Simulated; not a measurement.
# Mo: energies, forces and stress near the listed structure

A set of self-consistent runs on Mo under swapped elements, distortions that keep the symmetry, other functionals, to map its energy surface near the listed cell.

Computed with an electronic-structure code (DFT PBE, scalar-relativistic, plane waves, PAW, unless a step's input says otherwise).

## Step 1: Starting point

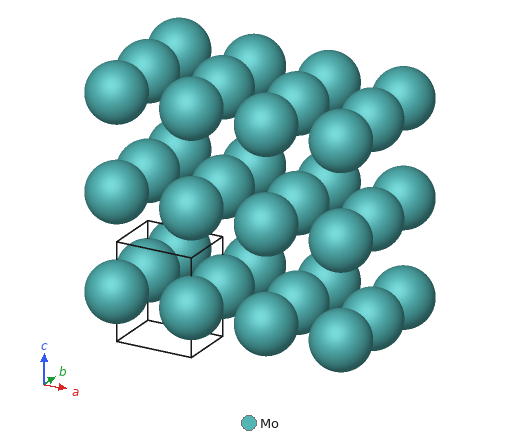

Start, viewed slightly off an axis; molybdenum teal. 3×2×3 cells are drawn. Atoms on the faces are drawn again on the opposite ones.

Coordinates:

```xyz
1
Lattice="2.7355 0.0000 0.0000 -1.3678 2.3690 0.0000 0.0000 0.0000 2.5552" Properties=species:S:1:pos:R:3 pbc="T T T"
Mo    0.0000    0.0000    1.2776
```

The structure comes from the Materials Project (structure only).

## Step 2: A change within the space group

What differs from the listed cell: strain xx, yy, zz, yz, xz, xy = -3.2, -3.2, -4.7, +0.0, +0.0, +0.0 %.

Input file input.yaml:

```yaml
crystal:
  lattice:
    - [2.6466336644, 0.0, 0.0]
    - [-1.3233168322, 2.2920519879, 0.0]
    - [0.0, 0.0, 2.4338351686]
  atoms:
    - { symbol: Mo, position: [0.0, 0.0, 0.5] }
basis:
  ecutwfc: 420
kpoints:
  mp_grid: { grid: [18, 18, 16] }
hamiltonian:
  xc: pbe
scf:
  occupations: { method: gaussian, width: 0.1 }
output:
  forces: true
  stress: true
  eigenvalues: true
  populations: true
```

The run is started by

```console
dft run input.yaml --threads 1 --pin off --max-ram 1331MiB --backend cpu --events-out ev --progress --plain --runs-dir out
```

Log (excerpt; [...] marks lines left out):

```text
Warning: RAYON_NUM_THREADS=1 ignored (pool sized by the plan → 1); use --threads N
[...]
Pseudopotentials: kind: paw
Pseudopotential: Mo, paw, valence charge 14, recommended cutoff 420 eV (normal), Mo.paw
Functional definition: PBE
[...]
Crystal: 1 atoms, lattice volume = 14.764 Å³
Basis set: ecut = 420 eV, 279 PW (Γ), exchange–correlation on 36×36×36 points (8 copies of the dense FFT grid, shifted against one another)
Bands: 11, of which v1, the nominal top of the filled ones, is band 7 counted from 1 (6 counted from 0)
Symmetry: 24 space group operations
Space group: P6/mmm (ITA 191), of the structure as read, at distance tolerance 2.5e-5 Å
k-points: 333 of 5184
[...]
SCF iter   1: F=—  HF=-4954.946501 eV  |F-HF|=—  |Δ(HF+E_count)|=         —  Δρ=5.33e-3  dr2=1.77e-3  ethr=1.77e-3  ⟨swp⟩=5.0  Hψ=21660  notcnv=0
[...]
SCF iter   6: F=-4954.945933 eV  HF=-4954.945933 eV  |F-HF|=3.09e-11  |Δ(HF+E_count)|=   2.06e-9  Δρ=1.40e-6  dr2=8.44e-11  ethr=1.43e-10  ⟨swp⟩=2.1  Hψ=12989  notcnv=0
[...]
SCF converged after 6 iterations
Free energy (F): -4954.945933 eV
[...]
E sigma→0 (E₀):  -4954.943846 eV
Entropy (-TS):   -0.004174 eV (-4.174 meV/atom)
Fermi energy:    22.359085 eV
[...]
--- Forces (eV/Å), atoms counted from 1 ---
  atom   1  Mo     0.00000000     0.00000000     0.00000000
[...]
--- Stress (GPa, compression-positive) ---
       36.136458       0.000000       0.000000
       -0.000000      36.136458       0.000000
        0.000000       0.000000      31.955633
  P = ⅓ Tr σ = 34.7428 GPa (347.428 kbar)
--- Band table (eV; the first three rows and the last of 333) ---
  k-point 0: bands = ["-38.7230", "-11.7248", "-11.7248", "-11.5151", "15.2970", "17.3786", "21.2524", "21.2524", "27.2798", "27.2798", "35.2434"]
[...]
--- Löwdin populations: 1 site ---
  site symbol       q [e]
     0     Mo     13.9422
  spilling = 0.004131 (of n_electrons = 14.000000)
```

Wall time 8.9 s (1 thread of an x86-64 CPU, shared host); peak memory 0.34 GiB.

By site:

| atom | Löwdin electrons |
| --- | --- |
| Mo1 | 13.94 |

## Step 3: Changing settings: hubbard.sites [{species: Mo, l: d, u_eff: 3.0}], hubbard.double_counting fll

input.yaml, as its differences from that of step 2:

```diff
@@ -13,2 +13,3 @@
   xc: pbe
+  hubbard: { sites: [{ species: Mo, l: d, u_eff: 3.0 }], double_counting: fll }
 scf:
@@ -17,4 +18,3 @@
   forces: true
+  eigenvalues: true
   stress: true
-  eigenvalues: true
-  populations: true
```

The run is started by

```console
dft run input.yaml --threads 1 --pin off --max-ram 1331MiB --backend cpu --events-out ev --progress --plain --runs-dir out
```

Log (excerpt; [...] marks lines left out):

```text
Warning: RAYON_NUM_THREADS=1 ignored (pool sized by the plan → 1); use --threads N
Mo: projections on atomic orbitals take those of the free atom [Ar 3d10] 4s2 4p6 4d5 5s1, of charge +0.00 (hamiltonian.pseudopotentials.projection_atoms); the dataset's partial waves leave at most 6.0e-6 of an orbital's norm unspanned inside its sphere
[...]
[... 3 set-up lines as earlier in the session ...]
[...]
Crystal: 1 atoms, lattice volume = 14.764 Å³
Basis set: ecut = 420 eV, 279 PW (Γ), exchange–correlation on 36×36×36 points (8 copies of the dense FFT grid, shifted against one another)
Bands: 11, of which v1, the nominal top of the filled ones, is band 7 counted from 1 (6 counted from 0)
[... 2 set-up lines as earlier in the session ...]
k-points: 333 of 5184
[...]
SCF iter   1: F=—  HF=-4951.537389 eV  |F-HF|=—  |Δ(HF+E_count)|=         —  Δρ=8.70e-2  dr2=9.88e-1  ethr=3.10e-3  ⟨swp⟩=5.0  Hψ=20665  notcnv=0
[...]
SCF iter   7: F=-4951.288885 eV  HF=-4951.288885 eV  |F-HF|=2.66e-9  |Δ(HF+E_count)|=   4.58e-7  Δρ=5.95e-6  dr2=4.14e-9  ethr=6.19e-10  ⟨swp⟩=4.1  Hψ=10824  notcnv=0
[...]
SCF converged after 7 iterations
Free energy (F): -4951.288885 eV
[...]
E sigma→0 (E₀):  -4951.286558 eV
Entropy (-TS):   -0.004652 eV (-4.652 meV/atom)
Fermi energy:    22.275666 eV
[...]
--- Forces (eV/Å), atoms counted from 1 ---
  atom   1  Mo     0.00000000     0.00000000     0.00000000
[...]
--- Stress (GPa, compression-positive) ---
       34.253515       0.000000       0.000000
       -0.000000      34.253515       0.000000
        0.000000       0.000000      42.684596
  P = ⅓ Tr σ = 37.0639 GPa (370.639 kbar)
--- Band table (eV; the first three rows and the last of 333) ---
  k-point 0: bands = ["-38.7012", "-11.6947", "-11.6947", "-11.5107", "15.2937", "16.9129", "21.0720", "21.0720", "27.4513", "27.4513", "35.2624"]
[...]
Occupation matrices written to <dir>
```

Wall time 16 s (1 thread of an x86-64 CPU, shared host); peak memory 0.36 GiB.

| run | ending | energy change | pressure (GPa) | gap (eV) | force (eV/Å) | cycles | time |
| --- | --- | --- | --- | --- | --- | --- | --- |
| step 2 | converged | 0 | 34.7 | 0.00 | 0.00 | 6 | 8.9 s |
| variant | converged | +3.66 eV/atom (U changed: no physical gain or loss) | 37.1 | 0.00 | 0.00 | 7 | 16 s |

Changing the Hubbard U moves the energy by +3.66 eV/atom, and the pressure goes from 34.7 to 37.1 GPa. The U term adds an energy of its own, so the shift says nothing about which run is better. Cost: 7 SCF cycles against 6, 16 s against 8.9 s.

## Step 4: Functional and cell changed: r2SCAN

The change: strain xx, yy, zz, yz, xz, xy = +4.6, +4.6, +4.6, +0.0, +0.0, +0.0 %.

Input file input.yaml:

```yaml
crystal:
  lattice:
    - [2.8615627163, 0.0, 0.0]
    - [-1.4307813582, 2.4781860068, 0.0]
    - [0.0, 0.0, 2.6729234267]
  atoms:
    - { symbol: Mo, position: [0.0, 0.0, 0.5] }
basis:
  ecutwfc: 500
kpoints:
  mp_grid: { grid: [18, 18, 16] }
hamiltonian:
  xc: r2scan
scf:
  occupations: { method: gaussian, width: 0.1 }
output:
  forces: true
  stress: true
  eigenvalues: true
```

The run is started by

```console
dft run input.yaml --threads 1 --pin off --max-ram 1331MiB --backend cpu --events-out ev --progress --plain --runs-dir out
```

Log (excerpt; [...] marks lines left out):

```text
Warning: RAYON_NUM_THREADS=1 ignored (pool sized by the plan → 1); use --threads N
[...]
[... 1 set-up line as earlier in the session ...]
Pseudopotential: Mo, paw, valence charge 14, recommended cutoff 500 eV (meta_gga), Mo.paw
Functional definition: r2SCAN
[...]
Crystal: 1 atoms, lattice volume = 18.955 Å³
Basis set: ecut = 500 eV, 465 PW (Γ), exchange–correlation on 96×96×80 points (64 copies of the dense FFT grid, shifted against one another)
Bands: 11, of which v1, the nominal top of the filled ones, is band 7 counted from 1 (6 counted from 0)
[... 1 set-up line as earlier in the session ...]
Space group: P6/mmm (ITA 191), of the structure as read, at distance tolerance 2.7e-5 Å
k-points: 333 of 5184
[...]
SCF iter   1: F=—  HF=-4966.478610 eV  |F-HF|=—  |Δ(HF+E_count)|=         —  Δρ=1.39e-2  dr2=2.08e-2  dr2_τ=1.91e-2  ethr=1.77e-3  ⟨swp⟩=5.0  Hψ=22600  notcnv=0
[...]
SCF iter   6: F=-4966.480393 eV  HF=-4966.480393 eV  |F-HF|=1.24e-8  |Δ(HF+E_count)|=   1.02e-7  Δρ=1.14e-5  dr2=8.58e-9  dr2_τ=1.39e-9  ethr=7.14e-10  ⟨swp⟩=5.0  Hψ=16723  notcnv=0
[...]
SCF converged after 6 iterations
Free energy (F): -4966.480393 eV
[...]
E sigma→0 (E₀):  -4966.478212 eV
Entropy (-TS):   -0.004361 eV (-4.361 meV/atom)
Fermi energy:    16.670847 eV
[...]
--- Forces (eV/Å), atoms counted from 1 ---
  atom   1  Mo     0.00000000     0.00000000     0.00000000
[...]
--- Stress (GPa, compression-positive) ---
      -21.286973      -0.000000       0.000000
       -0.000000     -21.286973       0.000000
        0.000000       0.000000     -22.847210
  P = ⅓ Tr σ = -21.8071 GPa (-218.071 kbar)
--- Band table (eV; the first three rows and the last of 333) ---
  k-point 0: bands = ["-46.3913", "-19.1311", "-19.1311", "-19.0944", "9.9380", "12.6303", "15.8999", "15.8999", "20.2716", "20.2716", "29.9484"]
[...]
```

Wall time 16 s (1 thread of an x86-64 CPU, shared host); peak memory 0.43 GiB.

## Step 5: One element swapped, cell strained: Mo → Rh, first probe

Against the listed cell: Rh takes all sites of Mo, and lengths are scaled by 0.953 as a first guess of the size; strain xx, yy, zz, yz, xz, xy = +1.0, +1.0, +7.0, +0.0, +0.0, +0.0 %.

Input file input.yaml:

```yaml
crystal:
  lattice:
    - [2.6332492739, 0.0, 0.0]
    - [-1.3166246369, 2.2804607657, 0.0]
    - [0.0, 0.0, 2.6058038737]
  atoms:
    - { symbol: Rh, position: [0.0, 0.0, 0.5] }
basis:
  ecutwfc: 420
kpoints:
  mp_grid: { grid: [9, 9, 8] }
hamiltonian:
  xc: pbe
scf:
  occupations: { method: gaussian, width: 0.1 }
output:
  forces: true
  stress: true
  eigenvalues: true
```

The run is started by

```console
dft run input.yaml --threads 1 --pin off --max-ram 1331MiB --backend cpu --events-out ev --progress --plain --runs-dir out
```

Log (excerpt; [...] marks lines left out):

```text
[...]
SCF converged after 6 iterations
Free energy (F): -6402.402026 eV
[...]
E sigma→0 (E₀):  -6402.398051 eV
Entropy (-TS):   -0.007948 eV (-7.948 meV/atom)
Fermi energy:    18.904912 eV
[...]
--- Forces (eV/Å), atoms counted from 1 ---
  atom   1  Rh     0.00000000     0.00000000     0.00000000
[...]
--- Stress (GPa, compression-positive) ---
       -1.634446       0.000000      -0.000000
       -0.000000      -1.634446       0.000000
       -0.000000       0.000000      -8.042716
  P = ⅓ Tr σ = -3.7705 GPa (-37.705 kbar)
--- Band table (eV; the first three rows and the last of 60) ---
  k-point 0: bands = ["-59.5687", "-27.1212", "-27.1212", "-27.0565", "11.9584", "13.9736", "16.3574", "16.3574", "19.6718", "19.6718", "34.2794", "35.4118", "41.8094"]
[...]
```

Wall time 1.9 s (1 thread of an x86-64 CPU, shared host); peak memory 0.28 GiB.

## Step 6: Substitution of an element, cell strained: Mo → Rh

input.yaml, as its differences from that of step 5:

```diff
@@ -10,3 +10,3 @@
 kpoints:
-  mp_grid: { grid: [9, 9, 8] }
+  mp_grid: { grid: [18, 18, 16] }
 hamiltonian:
```

The run is started by

```console
dft run input.yaml --threads 1 --pin off --max-ram 1331MiB --backend cpu --events-out ev --progress --plain --runs-dir out
```

Log (excerpt; [...] marks lines left out):

```text
Warning: RAYON_NUM_THREADS=1 ignored (pool sized by the plan → 1); use --threads N
[...]
[... 1 set-up line as earlier in the session ...]
Pseudopotential: Rh, paw, valence charge 17, recommended cutoff 420 eV (normal), Rh.paw
[... 1 set-up line as earlier in the session ...]
[...]
Crystal: 1 atoms, lattice volume = 15.648 Å³
Basis set: ecut = 420 eV, 315 PW (Γ), exchange–correlation on 36×36×36 points (8 copies of the dense FFT grid, shifted against one another)
Bands: 13, of which v1, the nominal top of the filled ones, is band 9 counted from 1 (8 counted from 0)
[... 2 set-up lines as earlier in the session ...]
k-points: 333 of 5184
[...]
SCF iter   1: F=—  HF=-6402.390238 eV  |F-HF|=—  |Δ(HF+E_count)|=         —  Δρ=9.76e-3  dr2=6.03e-3  ethr=1.77e-3  ⟨swp⟩=4.9  Hψ=23705  notcnv=0
[...]
SCF iter   6: F=-6402.388406 eV  HF=-6402.388406 eV  |F-HF|=1.69e-8  |Δ(HF+E_count)|=   9.30e-8  Δρ=1.67e-5  dr2=3.09e-8  ethr=5.88e-10  ⟨swp⟩=5.6  Hψ=19646  notcnv=0
[...]
SCF converged after 6 iterations
Free energy (F): -6402.388406 eV
[...]
E sigma→0 (E₀):  -6402.384055 eV
Entropy (-TS):   -0.008703 eV (-8.703 meV/atom)
Fermi energy:    18.863984 eV
[...]
--- Forces (eV/Å), atoms counted from 1 ---
  atom   1  Rh     0.00000000    -0.00000000     0.00000000
[...]
--- Stress (GPa, compression-positive) ---
       -0.965569      -0.000000      -0.000000
       -0.000000      -0.965569       0.000000
       -0.000000       0.000000      -8.589744
  P = ⅓ Tr σ = -3.5070 GPa (-35.070 kbar)
--- Band table (eV; the first three rows and the last of 333) ---
  k-point 0: bands = ["-59.5483", "-27.0911", "-27.0911", "-27.0595", "11.9601", "13.9803", "16.3837", "16.3837", "19.6757", "19.6757", "34.2791", "35.4215", "41.8056"]
[...]
```

Wall time 7.9 s (1 thread of an x86-64 CPU, shared host); peak memory 0.36 GiB.

## Step 7: The same system, input altered

input.yaml, as its differences from that of step 6:

```diff
@@ -15,5 +15,6 @@
   occupations: { method: gaussian, width: 0.1 }
+  convergence: { dr2_threshold: 0.0001 }
 output:
   forces: true
+  eigenvalues: true
   stress: true
-  eigenvalues: true
```

The run is started by

```console
dft run input.yaml --threads 1 --pin off --max-ram 1331MiB --backend cpu --events-out ev --progress --plain --runs-dir out
```

Log (excerpt; [...] marks lines left out):

```text
Warning: scf.convergence.dr2_threshold = 1e-4 eV is looser than this run's default, which is 1e-7 eV or tighter. The error in the forces grows as the threshold's square root, so leave the key out unless less accurate forces are enough
Warning: output.stress: scf.convergence.dr2_threshold = 1e-4 eV is looser than the 1e-10 eV advised for a printed stress (1e-10 eV for each atom of the cell: 1). What an SCF threshold leaves in a stress goes as its square root, and in the free energy as the threshold itself, and one [...]
Warning: RAYON_NUM_THREADS=1 ignored (pool sized by the plan → 1); use --threads N
[...]
[... 3 set-up lines as earlier in the session ...]
[...]
Crystal: 1 atoms, lattice volume = 15.648 Å³
Basis set: ecut = 420 eV, 315 PW (Γ), exchange–correlation on 36×36×36 points (8 copies of the dense FFT grid, shifted against one another)
Bands: 13, of which v1, the nominal top of the filled ones, is band 9 counted from 1 (8 counted from 0)
[... 2 set-up lines as earlier in the session ...]
k-points: 333 of 5184
[...]
SCF iter   1: F=—  HF=-6402.390238 eV  |F-HF|=—  |Δ(HF+E_count)|=         —  Δρ=9.76e-3  dr2=6.03e-3  ethr=1.77e-3  ⟨swp⟩=4.9  Hψ=23705  notcnv=0
[...]
SCF iter   6: F=-6402.388406 eV  HF=-6402.388406 eV  |F-HF|=1.67e-8  |Δ(HF+E_count)|=   9.27e-8  Δρ=1.66e-5  dr2=3.07e-8  ethr=2.67e-9  ⟨swp⟩=1.9  Hψ=12747  notcnv=0
[...]
SCF converged after 6 iterations
Free energy (F): -6402.388406 eV
[...]
E sigma→0 (E₀):  -6402.384055 eV
Entropy (-TS):   -0.008703 eV (-8.703 meV/atom)
Fermi energy:    18.863985 eV
[...]
--- Forces (eV/Å), atoms counted from 1 ---
  atom   1  Rh     0.00000000     0.00000000     0.00000000
[...]
--- Stress (GPa, compression-positive) ---
       -0.965978      -0.000000      -0.000000
       -0.000000      -0.965978       0.000000
       -0.000000       0.000000      -8.589552
  P = ⅓ Tr σ = -3.5072 GPa (-35.072 kbar)
--- Band table (eV; the first three rows and the last of 333) ---
  k-point 0: bands = ["-59.5483", "-27.0911", "-27.0911", "-27.0595", "11.9601", "13.9803", "16.3837", "16.3837", "19.6757", "19.6757", "34.2791", "35.4215", "41.8056"]
[...]
```

Wall time 7.8 s (1 thread of an x86-64 CPU, shared host); peak memory 0.36 GiB.

## Step 8: Can this result be trusted?

This run ends as converged, with warnings (force scf threshold loose, stress scf threshold loose). Its log warns: «scf.convergence.dr2_threshold = 1e-4 eV is looser than this run's default, which is 1e-7 eV or tighter. The error in the forces grows as the threshold's square root ...»

The threshold asked is loose, but the program put off the close and ended at dr2 = 3.1e-8, so little accuracy was lost here.

To undo it: delete scf.convergence.dr2_threshold (the default then holds).

| run | ending | energy change | pressure (GPa) | gap (eV) | force (eV/Å) | cycles | time |
| --- | --- | --- | --- | --- | --- | --- | --- |
| step 6 | converged | 0 | -3.5 | 0.00 | 0.00 | 6 | 7.9 s |
| altered | converged | 0.0 meV/atom | -3.5 | 0.00 | 0.00 | 6 | 7.8 s |

Energy and cycle count are those of the reference, so the change (convergence setting) left the result and the number of cycles as they were.

## Step 9: A distortion that keeps the symmetry

What differs from the listed cell: strain xx, yy, zz, yz, xz, xy = -2.8, -2.8, -4.3, +0.0, +0.0, +0.0 %.

Input file input.yaml:

```yaml
crystal:
  lattice:
    - [2.6579860325, 0.0, 0.0]
    - [-1.3289930163, 2.3018834271, 0.0]
    - [0.0, 0.0, 2.4444391685]
  atoms:
    - { symbol: Mo, position: [0.0, 0.0, 0.5] }
basis:
  ecutwfc: 420
kpoints:
  mp_grid: { grid: [18, 18, 16] }
hamiltonian:
  xc: pbe
scf:
  occupations: { method: gaussian, width: 0.1 }
output:
  forces: true
  stress: true
  eigenvalues: true
  populations: true
```

The run is started by

```console
dft run input.yaml --threads 1 --pin off --max-ram 1331MiB --backend cpu --events-out ev --progress --plain --runs-dir out
```

Log (excerpt; [...] marks lines left out):

```text
Warning: RAYON_NUM_THREADS=1 ignored (pool sized by the plan → 1); use --threads N
[...]
[... 3 set-up lines as earlier in the session ...]
[...]
Crystal: 1 atoms, lattice volume = 14.956 Å³
Basis set: ecut = 420 eV, 279 PW (Γ), exchange–correlation on 36×36×36 points (8 copies of the dense FFT grid, shifted against one another)
Bands: 11, of which v1, the nominal top of the filled ones, is band 7 counted from 1 (6 counted from 0)
[... 2 set-up lines as earlier in the session ...]
k-points: 333 of 5184
[...]
SCF iter   1: F=—  HF=-4954.985596 eV  |F-HF|=—  |Δ(HF+E_count)|=         —  Δρ=5.47e-3  dr2=1.99e-3  ethr=1.77e-3  ⟨swp⟩=5.0  Hψ=21623  notcnv=0
[...]
SCF iter   6: F=-4954.984905 eV  HF=-4954.984905 eV  |F-HF|=9.09e-12  |Δ(HF+E_count)|=   4.80e-9  Δρ=1.32e-6  dr2=6.28e-11  ethr=1.49e-10  ⟨swp⟩=2.0  Hψ=12679  notcnv=0
[...]
SCF converged after 6 iterations
Free energy (F): -4954.984905 eV
[...]
E sigma→0 (E₀):  -4954.982774 eV
Entropy (-TS):   -0.004262 eV (-4.262 meV/atom)
Fermi energy:    22.031966 eV
[...]
--- Forces (eV/Å), atoms counted from 1 ---
  atom   1  Mo     0.00000000    -0.00000000     0.00000000
[...]
--- Stress (GPa, compression-positive) ---
       31.762015       0.000000      -0.000000
        0.000000      31.762015       0.000000
       -0.000000       0.000000      27.764474
  P = ⅓ Tr σ = 30.4295 GPa (304.295 kbar)
--- Band table (eV; the first three rows and the last of 333) ---
  k-point 0: bands = ["-39.0377", "-12.0783", "-12.0783", "-11.8776", "15.0033", "17.1278", "20.9528", "20.9528", "26.8650", "26.8650", "34.9170"]
[...]
--- Löwdin populations: 1 site ---
  site symbol       q [e]
     0     Mo     13.9416
  spilling = 0.004171 (of n_electrons = 14.000000)
```

It took 8.8 s on 1 thread of an x86-64 CPU, shared host; peak memory 0.34 GiB.

Site by site:

```csv
atom,Löwdin electrons
Mo1,13.94
```

## Step 10: Summary of results

| step | case | energy (meV/atom) | pressure (GPa) | largest force (eV/Å) | gap on the mesh (eV) |
| --- | --- | --- | --- | --- | --- |
| 2 | a change within the space group | +0.0 | 34.7 | 0.00 | 0.00 |
| 4 | functional and cell changed: r2SCAN | n/a | -21.8 | 0.00 | 0.00 |
| 6 | substitution of an element, cell strained: Mo → Rh | n/a | -3.5 | 0.00 | 0.00 |
| 9 | a distortion that keeps the symmetry | -38.9 | 30.4 | 0.00 | 0.00 |

Energies are counted from step 2, with the smearing taken to zero. Other atoms or functionals have another zero of energy (n/a). A gap of 0.00 means none on the mesh at this level.

The distorted cells of the listed formula and level show no gap on the mesh.
